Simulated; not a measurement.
## Run report: Li7NbO6, field-gradient calculation

System: Li7NbO6 (R3, 14 atoms in the cell).
Method: DFT, PBE, plane waves, PAW, no spin polarisation.

The structure derives from a Materials Project entry. Figures and captions count atoms from 1; the log counts them from 0 in places.

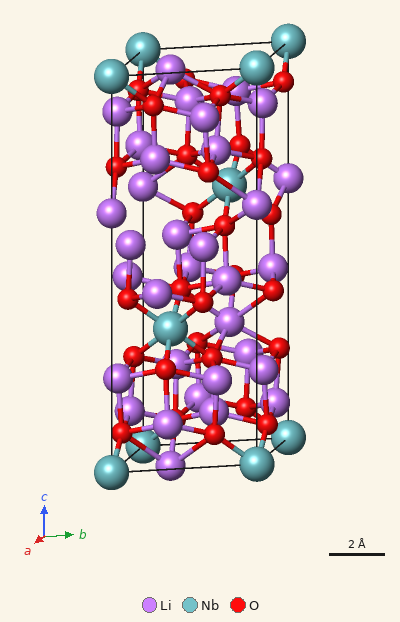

*The input geometry (ball-and-stick view of the cell 3 times as large as that of the calculation, set on its symmetry axes, seen slightly off an axis).*

The input
```yaml
crystal:
  lattice:
    - [2.8051687724, 1.6195649459, 4.9247496334]
    - [-2.8051687724, 1.6195649459, 4.9247496334]
    - [0.0, -3.2391298917, 4.9247496334]
  atoms:
    - { symbol: Li, position: [0.274468, 0.50657, 0.876253] }
    - { symbol: Li, position: [0.068517, 0.764399, 0.510724] }
    - { symbol: Li, position: [0.510724, 0.068517, 0.764399] }
    - { symbol: Li, position: [0.345374, 0.345374, 0.345374] }
    - { symbol: Li, position: [0.50657, 0.876253, 0.274468] }
    - { symbol: Li, position: [0.876253, 0.274468, 0.50657] }
    - { symbol: Li, position: [0.764399, 0.510724, 0.068517] }
    - { symbol: Nb, position: [0.999788, 0.999788, 0.999788] }
    - { symbol: O, position: [0.115757, 0.360663, 0.769203] }
    - { symbol: O, position: [0.204683, 0.928402, 0.624281] }
    - { symbol: O, position: [0.624281, 0.204683, 0.928402] }
    - { symbol: O, position: [0.360663, 0.769203, 0.115757] }
    - { symbol: O, position: [0.769203, 0.115757, 0.360663] }
    - { symbol: O, position: [0.928402, 0.624281, 0.204683] }
kpoints:
  mp_grid: { grid: [6, 6, 6] }
scf:
  occupations: { method: fermi_dirac, width: 0.02 }
  mixing: { preconditioner: kerker }
hamiltonian:
  xc: pbe
  pseudopotentials: { kind: paw, frozen_core: stored }
output:
  forces: true
  stress: true
  populations: true
  efg: { quadrupole_moments_barn: { Li: -0.0401, Nb: -0.32, O: -0.02558 } }
```

Machine: 1 thread of Intel Xeon (Granite Rapids), 64 GiB of memory available, shared host.

Launch command:
```bash
dft run input.yaml --threads 1 --pin off --max-ram 3072MiB --backend cpu --events-out ev --progress --plain --runs-dir out
```

Log
```
Nb: output.efg is read without spin–orbit coupling, which moves field gradients at and beside such atoms by some per cent and up to a factor of two; PAW files take it under magnetization.noncollinear and magnetization.spin_orbit
Engine: dft, x86_64-unknown-linux-gnu
Pseudopotentials: kind: paw
Pseudopotential: Li, paw, valence charge 3, recommended cutoff 420 eV (normal), Li.paw
Pseudopotential: Nb, paw, valence charge 13, recommended cutoff 420 eV (normal), Nb.paw
Pseudopotential: O, paw, valence charge 6, recommended cutoff 420 eV (normal), O.paw
Functional definition: PBE
  parameter kappa = 0.804
  parameter beta = 0.06672455060314922
  exchange = pbe_x(kappa = kappa, mu = beta*pi^2/3)
  correlation = pbe_c(beta = beta)
Crystal: 14 atoms, lattice volume = 134.243 Å³
Basis set: ecut = 420 eV, 2645 PW (Γ), exchange–correlation on 80×80×80 points (8 copies of the dense FFT grid, shifted against one another)
Bands: 49, of which v1, the nominal top of the filled ones, is band 35 counted from 1 (34 counted from 0)
Symmetry: 3 space group operations
Space group: R3 (ITA 146), of the structure as read, at distance tolerance 5.1e-5 Å
k-points: 40 of 216 (time reversal used)
Non-local potential: Li, projectors of the file, l = 0: 3, l = 1: 2, l = 2: 1
Non-local potential: Nb, projectors of the file, l = 0: 3, l = 1: 2, l = 2: 2, l = 3: 1
Non-local potential: O, projectors of the file, l = 0: 2, l = 1: 2, l = 2: 1
PAW form: soft (Blöchl's): semilocal exchange-correlation on the pseudo side does not see the compensation charge
PAW one-centre angular grid: Li, 110 points (default); XC on 64 Gauss nodes
PAW one-centre angular grid: Nb, 590 points (default); XC on 64 Gauss nodes
PAW one-centre angular grid: O, 110 points (default); XC on 64 Gauss nodes
Initial density: superposition of atomic densities (neutral atoms: chi_scale 0, normalization atom), corrected by the library's trained network
Initial wavefunctions: pseudopotential atomic-orbital guess
Functional: x = pbe(κ = 0.804, μ = 0.2195149727645171), c = pbe(β = 0.06672455060314922)
SCF iter   1: F=—  HF=-9405.007519 eV  |F-HF|=—  |Δ(HF+E_count)|=         —  Δρ=1.71e-3  dr2=1.69e-3  ethr=1.77e-3  ⟨swp⟩=6.1  Hψ=7836  notcnv=0  defer=55
SCF iter   2: F=—  HF=-9405.009764 eV  |F-HF|=—  |Δ(HF+E_count)|=   2.25e-3  Δρ=9.33e-4  dr2=6.69e-4  ethr=2.42e-6  ⟨swp⟩=2.9  Hψ=3865  notcnv=0  defer=241
SCF iter   3: F=—  HF=-9405.010162 eV  |F-HF|=—  |Δ(HF+E_count)|=   3.98e-4  Δρ=2.98e-4  dr2=1.75e-4  ethr=9.56e-7  ⟨swp⟩=2.0  Hψ=2620  notcnv=0  defer=241
SCF iter   4: F=—  HF=-9405.010160 eV  |F-HF|=—  |Δ(HF+E_count)|=   1.47e-6  Δρ=1.44e-4  dr2=4.41e-5  ethr=2.49e-7  ⟨swp⟩=2.0  Hψ=2306  notcnv=0  defer=241
SCF iter   5: F=—  HF=-9405.010408 eV  |F-HF|=—  |Δ(HF+E_count)|=   2.48e-4  Δρ=6.08e-5  dr2=1.11e-5  ethr=6.30e-8  ⟨swp⟩=2.0  Hψ=2380  notcnv=0  defer=241
SCF iter   6: F=—  HF=-9405.010411 eV  |F-HF|=—  |Δ(HF+E_count)|=   2.97e-6  Δρ=2.60e-5  dr2=1.62e-6  ethr=1.58e-8  ⟨swp⟩=2.0  Hψ=2381  notcnv=0  defer=241
SCF iter   7: F=—  HF=-9405.010412 eV  |F-HF|=—  |Δ(HF+E_count)|=   1.14e-6  Δρ=1.96e-5  dr2=5.98e-7  ethr=2.32e-9  ⟨swp⟩=2.0  Hψ=2390  notcnv=0  defer=241
SCF iter   8: F=—  HF=-9405.010412 eV  |F-HF|=—  |Δ(HF+E_count)|=   7.55e-9  Δρ=8.20e-6  dr2=1.33e-7  ethr=8.54e-10  ⟨swp⟩=2.3  Hψ=2425  notcnv=0  defer=241
SCF iter   9: F=-9405.010412 eV  HF=-9405.010412 eV  |F-HF|=7.88e-10  |Δ(HF+E_count)|=   4.41e-8  Δρ=2.32e-6  dr2=1.82e-8  ethr=1.43e-10  ⟨swp⟩=11.0  Hψ=8407  notcnv=0
SCF 1 converged in 9 iterations: F = -9405.010412 eV  dr2 = 1.82e-8
  greatest PAW one-centre occupation: 1.000 electrons in one spin orbital (limit 2), on the Li atom at site 4 (counted from 0), in its partial waves of l = 0
```

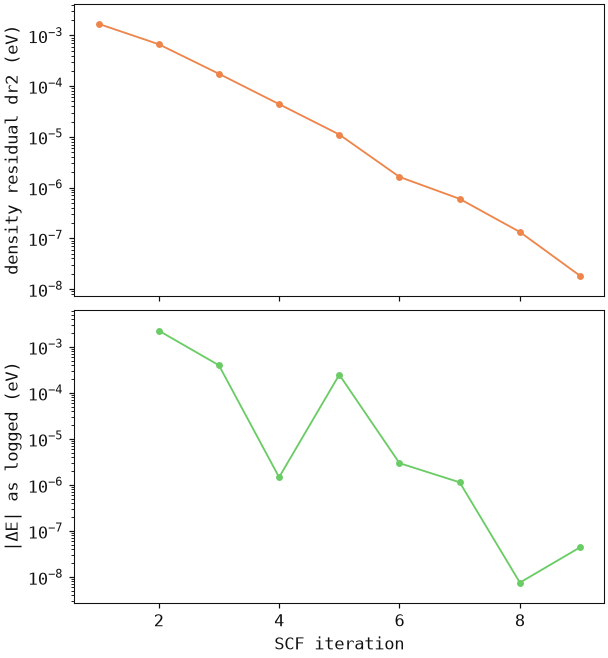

*Convergence of the self-consistent field: density residual dr2 and size of the energy change against the SCF iteration.*

The residual falls at every step.

```
SCF converged after 9 iterations
Free energy (F): -9405.010412 eV
Harris-Foulkes:  -9405.010412 eV  (|F-HF|=7.88e-10)
Internal energy: -9405.010412 eV  (E = F + TS)
E sigma→0 (E₀):  -9405.010412 eV
Fermi energy:    6.140883 eV
--- Per-component energies (eV) ---
  E_band       = -837.883655
  E_kinetic    = 1605.851363
  E_local      = -4281.368360  (includes V_loc(G=0)·N_el)
  E_nonlocal   = 169.630135
  E_hartree    = 1479.831374
  E_xc         = -700.596045
  E_vxc        = -883.906627  (∫ρ·V_xc dr)
  E_paw        = -4166.869128  (= ΣΔE_a)
  E_vpaw       = -407.769320  (= ΣTr[D̂ρ^β])
  E_aug_tail   = 0.014890  (compensation charges beyond the density's cutoff)
  E_ewald      = -3511.504640
  E_smearing   = -0.000000  (= −TS)
  E_closure    = 0.000000  (closes the sum)
  Σ components = -9405.010412   (vs F -9405.010412, Δ=0.00e0)
--- Forces (eV/Å), atoms counted from 1 ---
  atom   1  Li     0.03471451    -0.07641937     0.00346851
  atom   2  Li    -0.01888297     0.08093664     0.04586800
  atom   3  Li    -0.06065170    -0.05682145     0.04586800
  atom   4  Li     0.00000000     0.00000000     0.06152768
  atom   5  Li    -0.08353837     0.00814603     0.00346851
  atom   6  Li     0.04882386     0.06827334     0.00346851
  atom   7  Li     0.07953467    -0.02411519     0.04586800
  atom   8  Nb    -0.00000000    -0.00000000    -0.20418362
  atom   9  O      0.11438610    -0.17446954    -0.17555040
  atom  10  O     -0.16233844    -0.23224594     0.17377960
  atom  11  O      0.28230010    -0.02446625     0.17377960
  atom  12  O     -0.20828810    -0.01182649    -0.17555040
  atom  13  O      0.09390201     0.18629604    -0.17555040
  atom  14  O     -0.11996166     0.25671219     0.17377960
  max |Σ_I F_I| component: 4.12e-5 eV/Å
--- Stress (GPa, compression-positive) ---
       -2.849987       0.000002      -0.000000
       -0.000002      -2.849987       0.000000
       -0.000000       0.000000      -2.574090
  P = ⅓ Tr σ = -2.7580 GPa (-27.580 kbar)
--- PAW observables at the nuclei: V_zz in 10²¹ V/m², potentials from the cell's mean, atoms counted from 1 ---
  atom   1  Li V_zz =    -0.151686   η = 0.8408   by run symmetry: allowed   C_q = +0.1471 MHz
            electrostatic potential = -168.855151 V   contact ρ = none
  atom   2  Li V_zz =    -0.181654   η = 0.1180   by run symmetry: allowed   C_q = +0.1761 MHz
            electrostatic potential = -168.702923 V   contact ρ = none
  atom   3  Li V_zz =    -0.181654   η = 0.1180   by run symmetry: allowed   C_q = +0.1761 MHz
            electrostatic potential = -168.702923 V   contact ρ = none
  atom   4  Li V_zz =    +0.096231   η = 0.0000   by run symmetry: allowed   C_q = -0.0933 MHz
            electrostatic potential = -167.985141 V   contact ρ = none
  atom   5  Li V_zz =    -0.151686   η = 0.8408   by run symmetry: allowed   C_q = +0.1471 MHz
            electrostatic potential = -168.855151 V   contact ρ = none
  atom   6  Li V_zz =    -0.151686   η = 0.8408   by run symmetry: allowed   C_q = +0.1471 MHz
            electrostatic potential = -168.855151 V   contact ρ = none
  atom   7  Li V_zz =    -0.181654   η = 0.1180   by run symmetry: allowed   C_q = +0.1761 MHz
            electrostatic potential = -168.702923 V   contact ρ = none
  atom   8  Nb V_zz =    -1.973879   η = 0.0000   by run symmetry: allowed   C_q = +15.2730 MHz
            electrostatic potential = -6129.171743 V   contact ρ = none
  atom   9  O  V_zz =    -1.417780   η = 0.5609   by run symmetry: allowed   C_q = +0.8769 MHz
            electrostatic potential = -620.817344 V   contact ρ = none
  atom  10  O  V_zz =    +0.882196   η = 0.8806   by run symmetry: allowed   C_q = -0.5457 MHz
            electrostatic potential = -620.801889 V   contact ρ = none
  atom  11  O  V_zz =    +0.882196   η = 0.8806   by run symmetry: allowed   C_q = -0.5457 MHz
            electrostatic potential = -620.801889 V   contact ρ = none
  atom  12  O  V_zz =    -1.417780   η = 0.5609   by run symmetry: allowed   C_q = +0.8769 MHz
            electrostatic potential = -620.817344 V   contact ρ = none
  atom  13  O  V_zz =    -1.417780   η = 0.5609   by run symmetry: allowed   C_q = +0.8769 MHz
            electrostatic potential = -620.817344 V   contact ρ = none
  atom  14  O  V_zz =    +0.882196   η = 0.8806   by run symmetry: allowed   C_q = -0.5457 MHz
            electrostatic potential = -620.801889 V   contact ρ = none
--- Band table (eV; the first three rows and the last of 40) ---
  k-point 0: bands = ["-50.1025", "-39.0261", "-38.5629", "-38.5273", "-38.5273", "-38.3798", "-38.3777", "-38.3777", "-26.2190", "-26.2120", "-26.2120", "-11.8960", "-11.5027", "-11.5027", "-11.0006", "-11.0006", "-10.9583", "0.6578", "1.1085", "1.1085", "1.2760", "1.4478", "1.4478", "2.0027", "2.5445", "2.5445", "2.7989", "2.9624", "3.7243", "3.7243", "3.9623", "3.9623", "4.1086", "4.1086", "4.3462", "8.1922", "8.2805", "8.2805", "9.9526", "12.1325", "12.1325", "12.2816", "12.7759", "14.1596", "14.4682", "14.4682", "14.4760", "15.2754", "15.2754"]
  k-point 1: bands = ["-50.1025", "-39.0261", "-38.5610", "-38.5289", "-38.5279", "-38.3802", "-38.3779", "-38.3767", "-26.2190", "-26.2120", "-26.2120", "-11.8715", "-11.5049", "-11.4868", "-11.0347", "-11.0083", "-10.9619", "0.7513", "1.0723", "1.1471", "1.3002", "1.3825", "1.4375", "2.1044", "2.3826", "2.6512", "2.9579", "3.1423", "3.5541", "3.6877", "3.7930", "3.8951", "4.0859", "4.1138", "4.2872", "8.2016", "8.2385", "8.3065", "10.1984", "11.8652", "11.9750", "12.2035", "12.8856", "13.9479", "14.3911", "14.5078", "14.5827", "15.4495", "15.7716"]
  k-point 2: bands = ["-50.1025", "-39.0260", "-38.5561", "-38.5332", "-38.5292", "-38.3804", "-38.3785", "-38.3754", "-26.2191", "-26.2121", "-26.2120", "-11.8174", "-11.5072", "-11.4495", "-11.1141", "-11.0316", "-10.9631", "0.9067", "1.0599", "1.2053", "1.2526", "1.4346", "1.6140", "1.9532", "2.3729", "2.7609", "3.0868", "3.1966", "3.3975", "3.4844", "3.7460", "3.8858", "4.0294", "4.0726", "4.1840", "8.0550", "8.2369", "8.3905", "10.6879", "11.4225", "11.6628", "12.1582", "12.8912", "13.6118", "14.3864", "14.6424", "14.9808", "15.5526", "16.2377"]
  k-point 39: bands = ["-50.1025", "-39.0257", "-38.5638", "-38.5273", "-38.5273", "-38.3793", "-38.3777", "-38.3777", "-26.2187", "-26.2119", "-26.2119", "-11.7332", "-11.4738", "-11.4738", "-11.1692", "-11.0269", "-11.0269", "0.8423", "1.1349", "1.1349", "1.5208", "1.5208", "1.9115", "2.1172", "2.6119", "2.6119", "2.6454", "2.9016", "3.3409", "3.3723", "3.3723", "3.9334", "3.9334", "4.1194", "4.1194", "8.3942", "8.3995", "8.3995", "11.4530", "11.8135", "12.1082", "12.1082", "12.2951", "13.1601", "14.8883", "14.9681", "14.9681", "15.6974", "15.6974"]
--- Löwdin populations: 14 sites ---
  site symbol       q [e]
     0     Li      2.2537
     1     Li      2.2546
     2     Li      2.2546
     3     Li      2.2575
     4     Li      2.2537
     5     Li      2.2537
     6     Li      2.2546
     7     Nb     11.6090
     8      O      7.0171
     9      O      6.9771
    10      O      6.9771
    11      O      7.0171
    12      O      7.0171
    13      O      6.9771
  spilling = 0.008943 (of n_electrons = 70.000000)
```

File populations.tsv
```
# site	symbol	l	j	q
# orbitals = lowdin
# n_electrons = 70.000000
# spilling = 0.008943
0	Li	0_1S	-	1.935038
0	Li	0_2S	-	0.318656
1	Li	0_1S	-	1.931681
1	Li	0_2S	-	0.322923
2	Li	0_1S	-	1.931681
2	Li	0_2S	-	0.322923
3	Li	0_1S	-	1.936268
3	Li	0_2S	-	0.321253
4	Li	0_1S	-	1.935038
4	Li	0_2S	-	0.318656
5	Li	0_1S	-	1.935038
5	Li	0_2S	-	0.318656
6	Li	0_1S	-	1.931681
6	Li	0_2S	-	0.322923
7	Nb	0_4S	-	1.890195
7	Nb	0_5S	-	0.472110
7	Nb	1_4P	-	5.981961
7	Nb	2_4D	-	3.264685
8	O	0_2S	-	1.779107
8	O	1_2P	-	5.238001
9	O	0_2S	-	1.777236
9	O	1_2P	-	5.199868
10	O	0_2S	-	1.777236
10	O	1_2P	-	5.199868
11	O	0_2S	-	1.779107
11	O	1_2P	-	5.238001
12	O	0_2S	-	1.779107
12	O	1_2P	-	5.238001
13	O	0_2S	-	1.777236
13	O	1_2P	-	5.199868
```

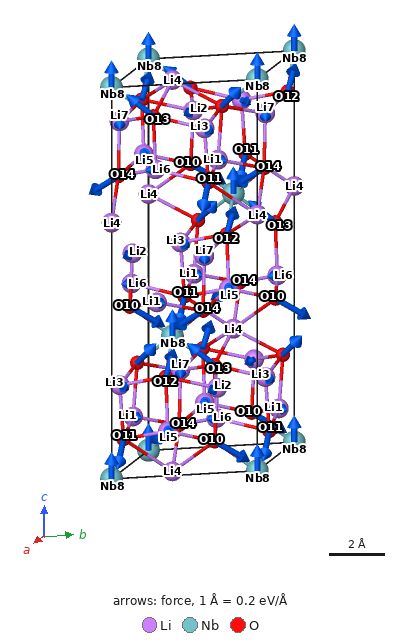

*Forces on the atoms as blue arrows (ball-and-stick view of the cell 3 times as large as that of the calculation, set on its symmetry axes, seen slightly off an axis; atoms are numbered from 1 in the order of the input).*

The largest act on O10, O11, O14 (0.33 eV/Å); O9, O12, O13 (0.27 eV/Å); Nb8 (0.20 eV/Å). The geometry is not a stationary point of this energy.

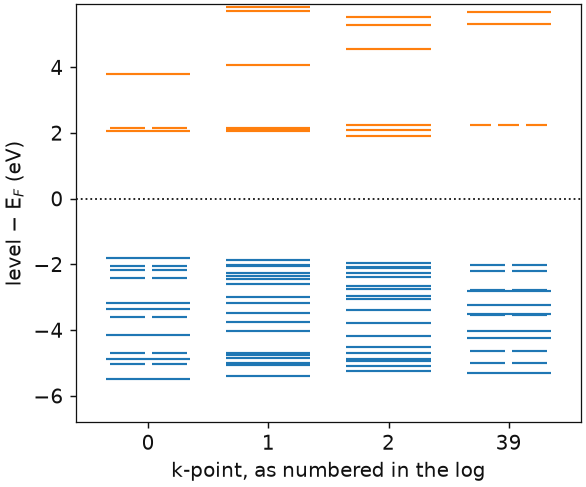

*Kohn–Sham levels near the Fermi level (dotted) at the few k-points that the log prints; levels within 0.02 eV of each other stand side by side.*

Among these points the highest filled and lowest empty levels are 3.71 eV apart; the gap on the full mesh, 3.62 eV, has an edge at a point that isn't printed.

Results in brief

```csv
quantity,value
outcome,converged
space group (tolerance 0.01 Å),R3 (146)
electrons treated,70
free energy,−9405.0104 eV
Fermi energy,6.141 eV
gap on the k-point mesh,3.62 eV
pressure,−2.76 GPa
field gradient V_zz (10²¹ V/m²),"Li −0.15, Li −0.18, Li −0.18, Li 0.0962, Li −0.15, Li −0.15, Li −0.18, Nb −1.97 (the first 8 of 14 sites)"
"largest force (length of the vector), held atoms and coordinates included",0.332 eV/Å
wall time,15 s
peak memory,0.54 GiB
```

Remarks

Settings chosen away from the usual ones: kpoints.mp_grid.grid = [6, 6, 6], scf.mixing.preconditioner = "kerker". Warnings of the run: the field gradients leave out spin–orbit coupling.
